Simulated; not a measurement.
# LiF: states at the band edges and the Seebeck coefficient

Griceite (LiF) (space group Fm3̄m, No. 225); a = 4.028 Å. The bands were computed in the unnamed code with r²SCAN on 20 × 20 × 20 k-points. The Boltzmann equation is solved for rigid bands with a constant relaxation time τ. The cell is the measured one.

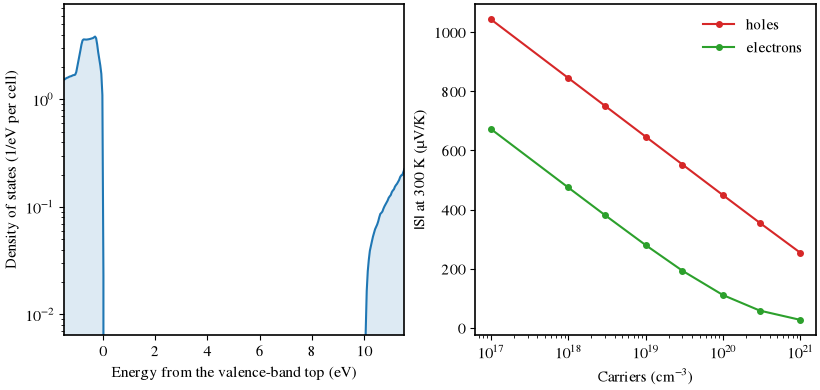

The computed gap is 10.06 eV; gaps from r²SCAN are as a rule too small. Within 0.3 eV of the edges of the gap the cell has 0.77 states below and 0.011 above, both spins counted. Where an edge holds more states, the same number of carriers leaves the Fermi level further out of the band, so |S| is larger for holes: 449 against 111 µV/K for electrons at 10²⁰ cm⁻³. A crystal with so wide a gap can hardly be doped like this; the curves show what its bands alone would give.

Wall times in the study that this comes from, which may hold more runs than are used here (unnamed code, r2SCAN, LiF, 2 atoms, k-mesh 10×10×10, cutoff 500 eV), all on 4 threads of Arm Neoverse V2, shared host:

| run | dense mesh | runs | wall time |
| --- | --- | --- | --- |
| SCF | – | 1 | 0.57 s |
| SCF, dense-mesh levels and bands, from a saved state | 20×20×20 | 1 | 1.3 s |
| SCF and states at listed k-points, from a saved state | – | 3 | 0.55 to 0.75 s each |
